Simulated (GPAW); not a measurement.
Consider Cu3N (Pm-3m).

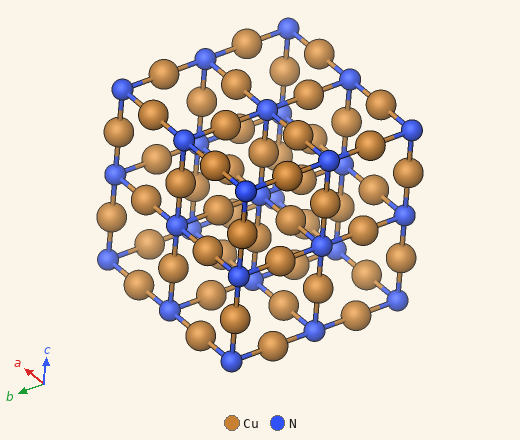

The structure (copper orange, nitrogen blue). 2×2×2 cells are drawn. Some periodic images of atoms are drawn too.

```xyz
4
Lattice="3.8070 0.0000 0.0000 0.0000 3.8070 0.0000 0.0000 0.0000 3.8070" Properties=species:S:1:pos:R:3 pbc="T T T"
Cu    0.0000    0.0000    1.9035
Cu    0.0000    1.9035    0.0000
Cu    1.9035    0.0000    0.0000
N     0.0000    0.0000    0.0000
```

Absorber: atom 1, with 2 N at 1.90 Å (linear, site symmetry 4/mmm). Method: GPAW, PBE, full core hole (charged cell), 16-atom cell with 6.6 Å between holes, 4×4×4 k points, dipole transitions, Gaussian full width 1.55 eV up to 4 eV, rising linearly to 3.5 eV at 25 eV.

The database entry behind the starting cell differs from later determinations by our own check (0.1 to 0.3 % short, probably kX units), so it need not match the best structure at ambient conditions.

**Question.** Where do the maxima of the Cu K edge fall?

Main maxima up to 30 eV above the zero (height): 2.6 eV (0.70), 7.2 eV (1.24), 15.4 eV (1.34) and 18.4 eV (1.38). A K edge sees empty p states on the absorber. The total-energy difference plus the lowest empty eigenvalue puts the zero at 9010.23 eV. One term is added: -29.93 eV, since the hole is spin-paired here and a spin-polarised one costs that much less in the free atom (computed apart). The photon energy is then 8980.30 eV. The tabulated edge of the element is 8979 eV. The functional and the charged cell's background leave an error of a few eV in such absolute values.

The Cu K spectrum (energy from the lowest empty level; intensity scaled to a mean of 1 over the first 20 eV):

```
E (eV)  intensity
  -2.0       0.00
  -0.5       0.04
   1.0       0.37
   2.5       0.69
   4.0       0.61
   5.5       0.64
   7.0       1.22
   8.5       0.96
  10.0       0.92
  11.5       1.10
  13.0       1.24
  14.5       1.30
  16.0       1.33
  17.5       1.35
  19.0       1.37
  20.5       1.27
  22.0       1.19
  23.5       1.09
  25.0       1.01
  26.5       0.88
  28.0       0.78
  29.5       0.80
  31.0       0.83
```

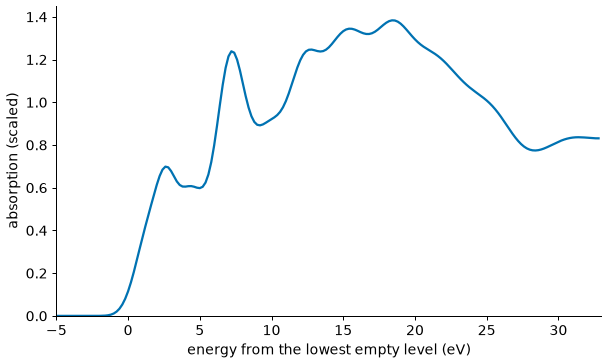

The Cu K edge.

The script folds with a Gaussian, whereas the core hole's own line is a Lorentzian, so the onset is too steep and the first peak too high. The mesh is coarse (0.29 Å⁻¹ between points), so small maxima may be mesh ripples. Lifetime broadening is put in by hand, and intensities beyond about 20 eV depend on it and on the partial waves. The structure is a published determination, not relaxed.

Wall times of the underlying runs (GPAW, PBE, Cu3N, cutoff 500 eV), all on 4 MPI ranks of Arm Neoverse V2, shared host:

| run | atoms | k-mesh | spectrum's k-mesh | empty bands | core hole | wall time |
| --- | --- | --- | --- | --- | --- | --- |
| SCF | 4 | 7×7×7 | – | – | – | 8.5 s |
| core-level spectrum | 16 | 4×4×4 | 4×4×4 | 134 | FCH | 3.7 min |

[Banner, clock and machine lines of the logs are left out without a mark of their own.]

[Logs are printed without paths, hosts, clocks, repeated set-up lines and the standing remarks that a program may print on its own settings, such as how far it seeks lower states.]

[Hosts, paths, dates, database ids (printed as entryN), source tags and the programs' standing remarks are cut or masked in the printed files.]

[Lists of maxima count a maximum above −3 eV only where it reaches 4 % of the highest in the window and stands out from its surroundings by 2 % of it (1.5 % where it reaches 55 %); shoulders and weaker maxima are passed over, and of the rest the first, up to two pre-edge ones and the few strongest are named.]
